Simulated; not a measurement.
## TiO₂: single-point calculation

TiO₂ (I4₁/amd, 30 atoms in the cell), computed with DFT PBEsol, scalar-relativistic, plane waves, PAW, no spin polarisation.

The structure derives from a Materials Project entry. It belongs to a series of runs on one base structure; here: the perfect crystal in a cell of 30 atoms.

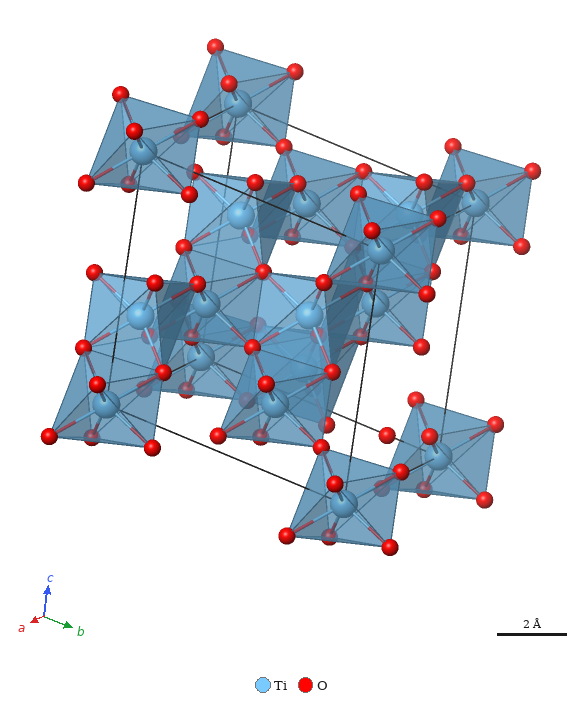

Fig. 1: The input geometry (polyhedral view of the cell of the calculation, seen slightly off an axis; polyhedra are completed across the faces of the cell). An atom can appear more than once, as a periodic image.

The input:
```yaml
crystal:
  lattice:
    - [5.6531883446, 1.8843961149, -4.7791527478]
    - [-1.8843961149, 5.6531883446, 4.7791527478]
    - [1.8843961149, -5.6531883446, 4.7791527478]
  atoms:
    - { symbol: Ti, position: [0.4, 0.8, 0.6] }
    - { symbol: Ti, position: [0.6, 0.2, 0.4] }
    - { symbol: Ti, position: [0.0, 1.0, 0.0] }
    - { symbol: Ti, position: [0.8, 0.6, 0.2] }
    - { symbol: Ti, position: [0.2, 0.4, 0.8] }
    - { symbol: Ti, position: [0.1, 0.45, 0.15] }
    - { symbol: Ti, position: [0.3, 0.85, 0.95] }
    - { symbol: Ti, position: [0.7, 0.65, 0.55] }
    - { symbol: Ti, position: [0.5, 0.25, 0.75] }
    - { symbol: Ti, position: [0.9, 0.05, 0.35] }
    - { symbol: O, position: [0.1, 0.657430442, 0.357430442] }
    - { symbol: O, position: [0.3, 0.057430442, 0.157430442] }
    - { symbol: O, position: [0.7, 0.857430442, 0.757430442] }
    - { symbol: O, position: [0.5, 0.457430442, 0.957430442] }
    - { symbol: O, position: [0.9, 0.257430442, 0.557430442] }
    - { symbol: O, position: [1.0, 0.207430442, 0.207430442] }
    - { symbol: O, position: [0.2, 0.607430442, 0.007430442] }
    - { symbol: O, position: [0.6, 0.407430442, 0.607430442] }
    - { symbol: O, position: [0.4, 0.007430442, 0.807430442] }
    - { symbol: O, position: [0.8, 0.807430442, 0.407430442] }
    - { symbol: O, position: [0.1, 0.242569558, 0.942569558] }
    - { symbol: O, position: [0.3, 0.642569558, 0.742569558] }
    - { symbol: O, position: [0.7, 0.442569558, 0.342569558] }
    - { symbol: O, position: [0.5, 0.042569558, 0.542569558] }
    - { symbol: O, position: [0.9, 0.842569558, 0.142569558] }
    - { symbol: O, position: [0.4, 0.592569558, 0.392569558] }
    - { symbol: O, position: [0.6, 0.992569558, 0.192569558] }
    - { symbol: O, position: [0.0, 0.792569558, 0.792569558] }
    - { symbol: O, position: [0.8, 0.392569558, 0.992569558] }
    - { symbol: O, position: [0.2, 0.192569558, 0.592569558] }
basis:
  ecutwfc: 420
  xc_grid: 2
kpoints:
  mp_grid: { grid: [2, 2, 2], shift: [0.5, 0.5, 0.5] }
hamiltonian:
  xc: pbesol
scf:
  occupations: { method: gaussian, width: 0.02 }
output:
  forces: true
  stress: true
  eigenvalues: true
  write_density: true
  write_potential: true
  elf: true
  volumetric_format: npy
```

Command:
```bash
dft run input.yaml --threads 8 --pin off --max-ram 16384MiB --backend cpu --events-out ev --progress --plain --runs-dir out
```

Log:
```
Engine: dft, aarch64-unknown-linux-gnu
Pseudopotentials: kind: paw
Pseudopotential: Ti, paw, valence charge 12, recommended cutoff 420 eV (normal), Ti.paw
Pseudopotential: O, paw, valence charge 6, recommended cutoff 420 eV (normal), O.paw
Functional definition: PBEsol
  exchange = pbesol_x
  correlation = pbesol_c
Crystal: 30 atoms, lattice volume = 339.411 Å³
Basis set: ecut = 420 eV, 6639 PW (Γ), exchange–correlation on 108×108×108 points (8 copies of the dense FFT grid, shifted against one another)
Bands: 150, of which v1, the nominal top of the filled ones, is band 120 counted from 1 (119 counted from 0)
Symmetry: 40 space group operations
Space group: I41/amd (ITA 141), of the structure as read, at distance tolerance 7.0e-5 Å
k-points: 3 of 8
Non-local potential: Ti, projectors of the file, l = 0: 3, l = 1: 2, l = 2: 3, l = 3: 1
Non-local potential: O, projectors of the file, l = 0: 2, l = 1: 2, l = 2: 1
PAW form: soft (Blöchl's): semilocal exchange-correlation on the pseudo side does not see the compensation charge
PAW frozen core: Ti, regenerated for the run's functional, and the local potential with it (the file was generated under x = pbe(κ = 0.804, μ = 0.2195149727645171), c = pbe(β = 0.06672455060314922))
PAW frozen core: O, regenerated for the run's functional, and the local potential with it (the file was generated under x = pbe(κ = 0.804, μ = 0.2195149727645171), c = pbe(β = 0.06672455060314922))
PAW one-centre angular grid: Ti, 590 points (default); XC on 64 Gauss nodes
PAW one-centre angular grid: O, 110 points (default); XC on 64 Gauss nodes
Initial density: superposition of atomic densities (neutral atoms: chi_scale 0, normalization atom), corrected by the library's trained network
Initial wavefunctions: pseudopotential atomic-orbital guess
Functional: x = pbesol(κ = 0.804, μ = 0.12345679012345678), c = pbesol(β = 0.046)
SCF iter   1: F=—  HF=-35998.802258 eV  |F-HF|=—  |Δ(HF+E_count)|=         —  Δρ=1.58e-2  dr2=6.48e-1  ethr=1.77e-3  ⟨swp⟩=5.0  Hψ=1661  notcnv=0  defer=12
preconditioner: auto → Resta (q_TF=auto, 2.575 Å⁻¹)  ε∞=8.1  [insulator: Δε(μ)=2.187 eV  Ē_g=9.595 eV  σ=0.020 eV  W_gap=1.00  n_scr=86 (ndim 8)  ℏωp=25.5 eV  f_vac=0.101  D(μ)=0.00/eV (n_scr^D=0)  ε∞_Penn≈8.1]
SCF iter   2: F=—  HF=-35998.674079 eV  |F-HF|=—  |Δ(HF+E_count)|=   1.28e-1  Δρ=6.49e-3  dr2=1.28e-1  ethr=2.70e-4  ⟨swp⟩=2.0  Hψ=771  notcnv=0  defer=71
SCF iter   3: F=—  HF=-35998.651422 eV  |F-HF|=—  |Δ(HF+E_count)|=   2.27e-2  Δρ=2.39e-3  dr2=1.50e-2  ethr=5.34e-5  ⟨swp⟩=2.3  Hψ=582  notcnv=0  defer=71
SCF iter   4: F=—  HF=-35998.649564 eV  |F-HF|=—  |Δ(HF+E_count)|=   1.86e-3  Δρ=6.76e-4  dr2=1.42e-3  ethr=6.23e-6  ⟨swp⟩=2.0  Hψ=595  notcnv=0  defer=71
SCF iter   5: F=—  HF=-35998.650047 eV  |F-HF|=—  |Δ(HF+E_count)|=   4.83e-4  Δρ=1.29e-4  dr2=8.35e-5  ethr=5.93e-7  ⟨swp⟩=2.0  Hψ=528  notcnv=0  defer=71
SCF iter   6: F=—  HF=-35998.649760 eV  |F-HF|=—  |Δ(HF+E_count)|=   2.88e-4  Δρ=4.20e-5  dr2=6.21e-6  ethr=3.48e-8  ⟨swp⟩=2.0  Hψ=619  notcnv=0  defer=71
SCF iter   7: F=—  HF=-35998.649763 eV  |F-HF|=—  |Δ(HF+E_count)|=   3.13e-6  Δρ=6.35e-6  dr2=1.78e-7  ethr=2.59e-9  ⟨swp⟩=2.0  Hψ=557  notcnv=0  defer=71
SCF iter   8: F=-35998.649763 eV  HF=-35998.649763 eV  |F-HF|=1.46e-8  |Δ(HF+E_count)|=   1.95e-7  Δρ=1.57e-6  dr2=9.99e-9  ethr=4.17e-11  ⟨swp⟩=13.0  Hψ=2953  notcnv=0
SCF 1 converged in 8 iterations: F = -35998.649763 eV  dr2 = 9.99e-9
  greatest PAW one-centre occupation: 0.999 electrons in one spin orbital (limit 2), on the Ti atom at site 4 (counted from 0), in its partial waves of l = 0
SCF converged after 8 iterations
Free energy (F): -35998.649763 eV
Harris-Foulkes:  -35998.649763 eV  (|F-HF|=1.46e-8)
Internal energy: -35998.649763 eV  (E = F + TS)
E sigma→0 (E₀):  -35998.649763 eV
Fermi energy:    8.306598 eV
--- Per-component energies (eV) ---
  E_band       = -2278.087810
  E_kinetic    = 6225.783879
  E_local      = -17809.195620  (includes V_loc(G=0)·N_el)
  E_nonlocal   = 1001.579179
  E_hartree    = 6889.577351
  E_xc         = -2434.931149
  E_vxc        = -3099.316530  (∫ρ·V_xc dr)
  E_paw        = -13245.096046  (= ΣΔE_a)
  E_vpaw       = -2376.148778  (= ΣTr[D̂ρ^β])
  E_aug_tail   = 0.049641  (compensation charges beyond the density's cutoff)
  E_ewald      = -16628.516599
  E_core_change = 2.099601  (= ΣΔE_core)
  E_smearing   = -0.000000  (= −TS)
  E_closure    = -0.000000  (closes the sum)
  Σ components = -35998.649763   (vs F -35998.649763, Δ=0.00e0)
--- Forces (eV/Å), atoms counted from 1 ---
  atom   1  Ti    -0.00000000     0.00000000    -0.00000000
  atom   2  Ti    -0.00000000     0.00000000    -0.00000000
  atom   3  Ti    -0.00000000     0.00000000    -0.00000000
  atom   4  Ti     0.00000000     0.00000000    -0.00000000
  atom   5  Ti    -0.00000000     0.00000000    -0.00000000
  atom   6  Ti     0.00000000    -0.00000000     0.00000000
  atom   7  Ti     0.00000000    -0.00000000     0.00000000
  atom   8  Ti     0.00000000    -0.00000000     0.00000000
  atom   9  Ti     0.00000000    -0.00000000     0.00000000
  atom  10  Ti     0.00000000    -0.00000000     0.00000000
  atom  11  O      0.00000000    -0.00000000    -0.00173708
  atom  12  O      0.00000000    -0.00000000    -0.00173708
  atom  13  O      0.00000000    -0.00000000    -0.00173708
  atom  14  O      0.00000000    -0.00000000    -0.00173708
  atom  15  O      0.00000000    -0.00000000    -0.00173708
  atom  16  O      0.00000000     0.00000000    -0.00173708
  atom  17  O      0.00000000     0.00000000    -0.00173708
  atom  18  O      0.00000000     0.00000000    -0.00173708
  atom  19  O     -0.00000000     0.00000000    -0.00173708
  atom  20  O      0.00000000     0.00000000    -0.00173708
  atom  21  O      0.00000000    -0.00000000     0.00173708
  atom  22  O     -0.00000000    -0.00000000     0.00173708
  atom  23  O     -0.00000000    -0.00000000     0.00173708
  atom  24  O     -0.00000000    -0.00000000     0.00173708
  atom  25  O      0.00000000    -0.00000000     0.00173708
  atom  26  O      0.00000000     0.00000000     0.00173708
  atom  27  O     -0.00000000     0.00000000     0.00173708
  atom  28  O      0.00000000     0.00000000     0.00173708
  atom  29  O      0.00000000     0.00000000     0.00173708
  atom  30  O     -0.00000000     0.00000000     0.00173708
  max |Σ_I F_I| component: 3.04e-18 eV/Å
--- Stress (GPa, compression-positive) ---
        0.046388       0.000000       0.000000
       -0.000000       0.046388       0.000000
        0.000000       0.000000      -0.024839
  P = ⅓ Tr σ = 0.0226 GPa (0.226 kbar)
--- Band table (eV) ---
  k-point 0: bands = ["-48.7714", "-48.7714", "-48.7714", "-48.7714", "-48.7511", "-48.7511", "-48.7363", "-48.7363", "-48.7363", "-48.7363", "-25.3527", "-25.3527", "-25.3510", "-25.3510", "-25.3510", "-25.3510", "-25.2493", "-25.2493", "-25.2493", "-25.2493", "-25.1993", "-25.1993", "-25.1667", "-25.1667", "-25.1667", "-25.1667", "-25.1068", "-25.1068", "-25.1068", "-25.1068", "-25.0577", "-25.0577", "-25.0577", "-25.0577", "-25.0208", "-25.0208", "-25.0111", "-25.0111", "-25.0111", "-25.0111", "-9.8282", "-9.8282", "-9.8282", "-9.8282", "-9.0655", "-9.0655", "-9.0655", "-9.0655", "-9.0538", "-9.0538", "-9.0538", "-9.0538", "-8.9270", "-8.9270", "-8.7339", "-8.7339", "-8.7339", "-8.7339", "-8.5796", "-8.5796", "2.5753", "2.5753", "2.5753", "2.5753", "2.8693", "2.8693", "2.9526", "2.9526", "3.2729", "3.2729", "3.2729", "3.2729", "3.3744", "3.3744", "3.4782", "3.4782", "3.4782", "3.4782", "3.6607", "3.6607", "3.6607", "3.6607", "4.2567", "4.2567", "4.3537", "4.3537", "4.3537", "4.3537", "4.7169", "4.7169", "4.7169", "4.7169", "5.1555", "5.1555", "5.1555", "5.1555", "5.6011", "5.6011", "5.6011", "5.6011", "5.6370", "5.6370", "5.7906", "5.7906", "5.7906", "5.7906", "6.2518", "6.2518", "6.2518", "6.2518", "6.5588", "6.5588", "6.5588", "6.5588", "6.7827", "6.7827", "6.7827", "6.7827", "7.0020", "7.0020", "10.2795", "10.2795", "10.2795", "10.2795", "10.5482", "10.5482", "10.5482", "10.5482", "10.7852", "10.7852", "10.7852", "10.7852", "10.8571", "10.8571", "10.8812", "10.8812", "10.9773", "10.9773", "10.9773", "10.9773", "11.0832", "11.0832", "11.0832", "11.0832", "11.5772", "11.5772", "11.5772", "11.5772", "12.2257", "12.2257"]
  k-point 1: bands = ["-48.7822", "-48.7690", "-48.7661", "-48.7568", "-48.7564", "-48.7524", "-48.7477", "-48.7380", "-48.7376", "-48.7269", "-25.3907", "-25.3793", "-25.3723", "-25.3448", "-25.3132", "-25.2920", "-25.2664", "-25.2646", "-25.2322", "-25.1947", "-25.1947", "-25.1881", "-25.1749", "-25.1644", "-25.1623", "-25.1570", "-25.1557", "-25.1421", "-25.1292", "-25.1000", "-25.0719", "-25.0579", "-25.0544", "-25.0483", "-25.0429", "-25.0370", "-25.0174", "-25.0034", "-24.9894", "-24.9749", "-10.1163", "-9.7781", "-9.6540", "-9.4849", "-9.4124", "-9.2356", "-9.1609", "-9.0624", "-9.0499", "-9.0298", "-8.9781", "-8.9333", "-8.8605", "-8.7663", "-8.7461", "-8.7351", "-8.7336", "-8.7322", "-8.6779", "-8.5935", "2.5119", "2.5355", "2.5968", "2.7390", "2.7842", "2.8175", "2.8738", "2.9655", "2.9905", "3.1991", "3.2368", "3.2521", "3.3850", "3.4132", "3.5055", "3.5816", "3.6126", "3.6265", "3.7395", "3.7850", "3.7921", "4.0405", "4.1226", "4.2042", "4.2096", "4.4195", "4.4362", "4.5340", "4.5851", "4.6425", "4.6962", "4.7598", "4.8680", "5.0812", "5.0880", "5.1666", "5.2006", "5.2996", "5.3386", "5.3787", "5.7540", "5.8485", "5.8889", "5.8956", "6.0670", "6.1158", "6.1512", "6.2363", "6.2376", "6.3497", "6.4288", "6.4682", "6.5360", "6.6281", "6.6453", "6.7036", "6.9369", "6.9862", "7.0726", "7.1412", "10.0984", "10.2429", "10.2759", "10.3455", "10.3724", "10.4775", "10.5070", "10.6039", "10.6080", "10.6733", "10.6904", "10.8129", "10.8219", "10.8645", "10.8934", "10.8981", "10.9488", "10.9587", "10.9887", "11.0038", "11.0928", "11.1192", "11.3895", "11.4205", "11.6927", "11.7145", "11.7467", "11.7882", "11.8646", "11.9867"]
  k-point 2: bands = ["-48.7778", "-48.7663", "-48.7663", "-48.7663", "-48.7663", "-48.7391", "-48.7391", "-48.7391", "-48.7391", "-48.7333", "-25.3600", "-25.3600", "-25.3600", "-25.3600", "-25.3345", "-25.2866", "-25.2866", "-25.2866", "-25.2866", "-25.1850", "-25.1850", "-25.1850", "-25.1850", "-25.1610", "-25.1610", "-25.1360", "-25.1360", "-25.1360", "-25.1360", "-25.0599", "-25.0599", "-25.0516", "-25.0516", "-25.0516", "-25.0516", "-25.0421", "-25.0052", "-25.0052", "-25.0052", "-25.0052", "-10.1710", "-9.5666", "-9.5666", "-9.5666", "-9.5666", "-9.3546", "-9.2109", "-8.9501", "-8.9501", "-8.9501", "-8.9501", "-8.8943", "-8.8441", "-8.8441", "-8.8441", "-8.8441", "-8.6669", "-8.6669", "-8.6669", "-8.6669", "2.5593", "2.5593", "2.5593", "2.5593", "2.9215", "2.9215", "2.9215", "2.9215", "3.3678", "3.3678", "3.3678", "3.3678", "3.4148", "3.4266", "3.4266", "3.5515", "3.5652", "3.5652", "3.5652", "3.5652", "3.8155", "3.8155", "3.8155", "3.8155", "4.2795", "4.2795", "4.2795", "4.2795", "4.7428", "4.7428", "4.7428", "4.7428", "5.1618", "5.1618", "5.2822", "5.2822", "5.2822", "5.2822", "5.5642", "5.5642", "5.5642", "5.5642", "5.6349", "6.1416", "6.1733", "6.1733", "6.1733", "6.1733", "6.1819", "6.1819", "6.6349", "6.6349", "6.6349", "6.6349", "6.8566", "6.8566", "6.8566", "6.8566", "7.0297", "7.0297", "9.4719", "10.0008", "10.3692", "10.3692", "10.3692", "10.3692", "10.5161", "10.5161", "10.5161", "10.5161", "10.8991", "10.8991", "10.8991", "10.8991", "10.9780", "10.9780", "10.9780", "10.9780", "11.1404", "11.1404", "11.5307", "11.5307", "11.5499", "11.5499", "11.5499", "11.5499", "11.7021", "11.7021", "11.7021", "11.7021"]
```

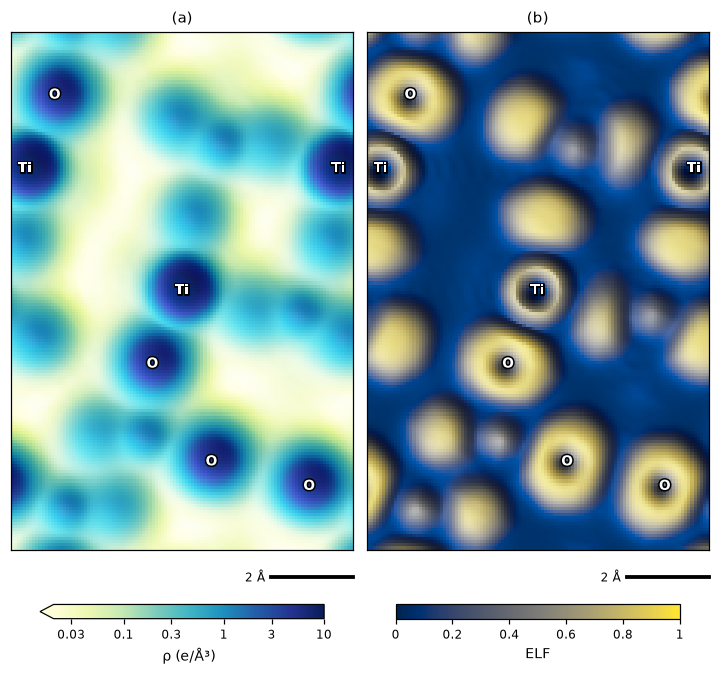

Fig. 2: (a) valence electron density; (b) electron localisation function on the (011) plane of the calculation cell. The section cuts through Ti and O sites. Ti–O (1.93 Å): the density is about 0.76 e/Å³ at the midpoint; the ELF is about 0.20 at the midpoint. Away from the nuclei the density in this plane falls to 0.02 e/Å³ at its lowest. The strong features right at Ti lie inside the PAW spheres (semicore, d or f shells) and say nothing about bonding. In a PAW calculation such maps are meaningful between the atoms, not at the nuclei.

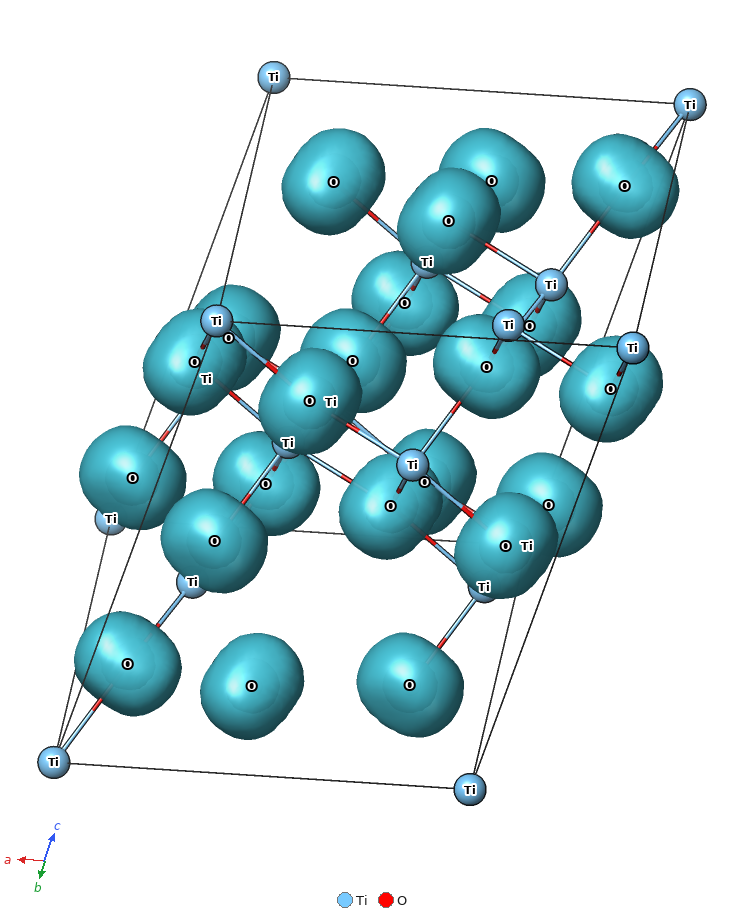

Fig. 3: Isosurface of the ELF at 0.75 (cyan), seen at an oblique angle. Only the valence region is drawn (cores and ρ < 0.01 e/Å³ removed). Sticks mark near contacts. The outline is the calculation cell. Profiles from the grid: Ti–O (1.93 Å): the ELF is about 0.20 at the midpoint. Ti–O (1.98 Å): the ELF is about 0.20 at the midpoint.

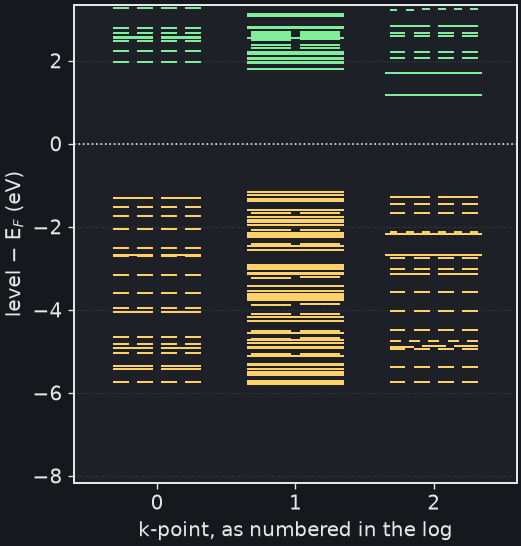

Fig. 4: Kohn–Sham levels near the Fermi level (dotted) at the few k-points that the log prints; levels within 0.02 eV of each other stand side by side. Among these points the highest filled and lowest empty levels are 2.33 eV apart, which is the gap on the mesh.

Key numbers:

| quantity | value |
| --- | --- |
| outcome | converged |
| space group (tolerance 0.01 Å) | I4₁/amd (141) |
| electrons treated | 240 |
| free energy | −35998.6498 eV |
| Fermi energy | 8.307 eV |
| gap on the k-point mesh | 2.33 eV |
| pressure | 0.02 GPa |
| largest force (length of the vector) | 0.002 eV/Å |
| hardware | 8 threads of Arm Neoverse V2, 24 GiB of memory available, shared host |
| wall time | 2.4 s (CPU time 16 s) |
| peak memory | 0.86 GiB |
